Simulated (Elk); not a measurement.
# Density of states of NiI₂ by spin

NiI₂, trigonal, space group R3̄m (No. 166), a = 3.903 Å and c = 19.670 Å. A PBE+U calculation with U = 6 eV on Ni d in Elk (8 × 8 × 8 k-points). Zero is the top of the valence band. The minority spin is drawn downwards.

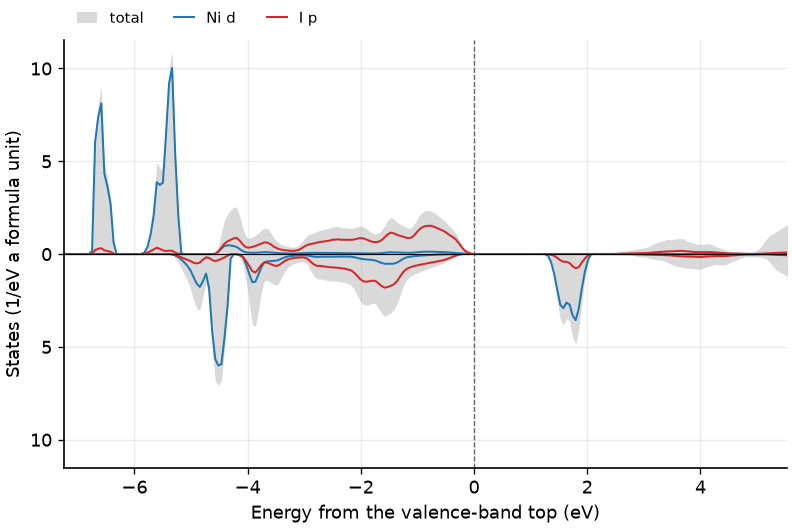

The two spins differ by 2.00 electrons a formula unit: a spin moment of 2.00 μB. No states of either spin lie in the 1.3 eV above zero. The Ni d states of the majority spin lie lower: their centre is at −5.6 eV, that of the minority spin at −2.2 eV, a splitting by exchange and U together of 3.4 eV. How well PBE+U does for the gap depends on U; it often stays below the measured one. Of the few simple magnetic orders tried, parallel moments have the lowest energy. That alone doesn't make NiI₂ a ferromagnet, since spirals and orders with longer periods weren't among them. The curves by orbital count only what lies inside spheres round the atoms. Spin–orbit coupling is left out; with I in the crystal it would split and shift some of these bands, gaps included.

Cost of the run (Elk, PBE+U, LAPW, spin-polarised, NiI2, 3 atoms, k-mesh 8×8×8): 65 s of wall time on 16 threads of Arm Neoverse V2, shared host.
